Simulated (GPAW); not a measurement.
# A resonance of the C K edge of SiC (Moissanite, P6_3mc) against bond length

The cell was scaled uniformly, with the atoms at fixed fractional places, and the C K spectrum of atom 3 (3 Si at 1.87 Å and 1 Si at 1.94 Å (distorted tetrahedral, site symmetry 3m) at V × 1) was computed each time (GPAW, LDA, full core hole (charged cell), 16-atom cell with 5.9 Å between holes, 5×5×5 k points, dipole transitions, Gaussian full width 0.9 eV up to 4 eV, rising linearly to 3.5 eV at 25 eV). One of the maxima over 12 eV that can be followed through the series is drawn at random; its energy counts from each run's own zero, the lowest empty level, and is refined by a parabola through three grid points.

| volume | nearest distance R (Å) | maximum (eV) |
| --- | --- | --- |
| V × 0.94 | 1.830 | 18.81 |
| V × 0.97 | 1.850 | ? |
| V × 1 | 1.868 | 17.52 |
| V × 1.03 | 1.887 | 17.04 |
| V × 1.06 | 1.905 | 16.61 |

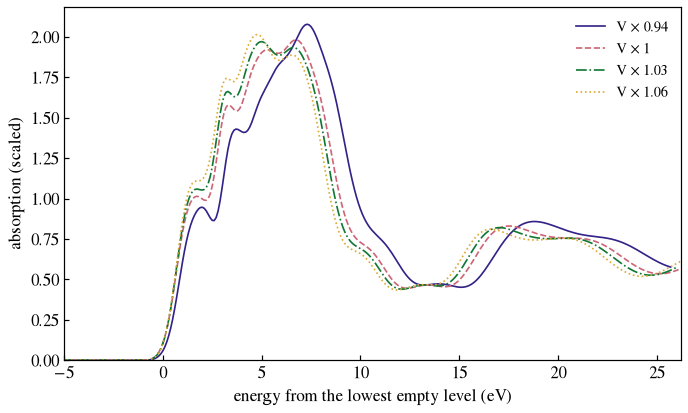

The spectra of the runs whose value is given.

Q: A scattering resonance should follow E = a + b/R². Fit this to the given rows and predict the maximum at V × 0.97.

With x = 1/R²: 0.29861, 0.28658, 0.28084 and 0.27556 Å⁻², mean 0.28540; the mean of E is 17.495 eV. Σ(x − x̄)(E − Ē) = 0.02818 and Σ(x − x̄)² = 0.0002935, so b = 96.0 eV Å² and a = 17.495 − 96.0 × 0.28540 = -9.91 eV. The line passes the given rows within 0.09 eV. At R = 1.850 Å, x = 0.29218 and E = 18.15 eV. The run gives 18.12 eV: the interpolation misses by +0.03 eV, against a total move of 2.20 eV over the series. The offset a shouldn't be read as the rule's energy origin: the zero itself moves with volume. Over so small a range of R any smooth trend fits this form. The holes are only 5.9 Å apart, so the shape is probably not converged with cell size; no larger cell was run here. The mesh is coarse (0.27 Å⁻¹ between points), so small maxima may be mesh ripples.

Wall times in the study that this comes from, which may hold more runs than are used here (GPAW, LDA, SiC, cutoff 430 eV), all on 4 MPI ranks of Arm Neoverse V1, shared host:

| run | atoms | k-mesh | spectrum's k-mesh | empty bands | core hole | wall time |
| --- | --- | --- | --- | --- | --- | --- |
| SCF | 4 | 9×9×5 | – | – | – | 6.1 s |
| core-level spectrum | 16 | 4×4×4 | 5×5×5 | 101 | FCH | 3.2 min |
| core-level spectrum | 16 | 4×4×4 | 5×5×5 | 95 | FCH | 2.8 min |
| core-level spectrum | 16 | 4×4×4 | 5×5×5 | 98 | FCH | 2.9 min |
| core-level spectrum | 16 | 4×4×4 | 5×5×5 | 104 | FCH | 3.3 min |
| core-level spectrum | 16 | 4×4×4 | 5×5×5 | 107 | FCH | 3.6 min |

[Hosts, paths, dates, database ids (printed as entryN), source tags and the programs' standing remarks are cut or masked in the printed files.]

[Lists of maxima count a maximum above −3 eV only where it reaches 4 % of the highest in the window and stands out from its surroundings by 2 % of it (1.5 % where it reaches 55 %); shoulders and weaker maxima are passed over, and of the rest the first, up to two pre-edge ones and the few strongest are named.]
